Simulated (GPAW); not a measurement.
# SrGaSnH: electron bands

SrGaSnH, trigonal, space group P3m1 (No. 156), with a = 4.483 Å and c = 5.191 Å. The plot shows bands taken from an LDA calculation by GPAW (a plane-wave cutoff of 600 eV). Dots are the computed points. Zero is the top of the valence band.

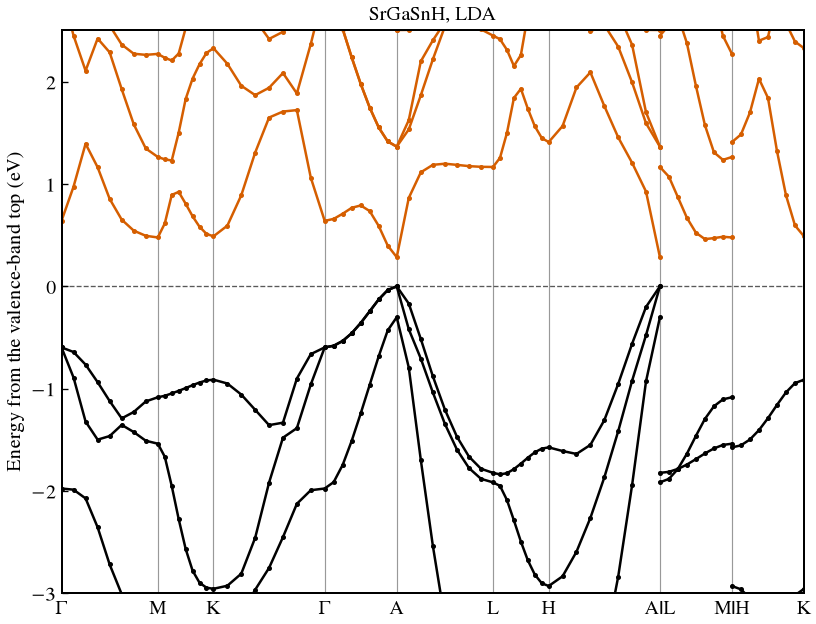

**Where on the path does the valence band peak?** At A.

**Where is the bottom of the conduction band?** At A.

**Is the gap on this path direct, and how large is it?** Direct, 0.29 eV.

No spin–orbit coupling is included, which for Sn changes the bands noticeably.

Measured cost of this study's runs, whether or not they are used above (GPAW, LDA, SrGaSnH, 4 atoms, cutoff 600 eV), all on 4 MPI ranks of AMD EPYC 7R43 (Zen 3), shared host:

| run | k-mesh | wall time |
| --- | --- | --- |
| SCF | 6×6×6 | 14 s |
| bands | – | 22 s |

Each time is that of one step. Some steps read the files of earlier runs, which need not all be listed here.
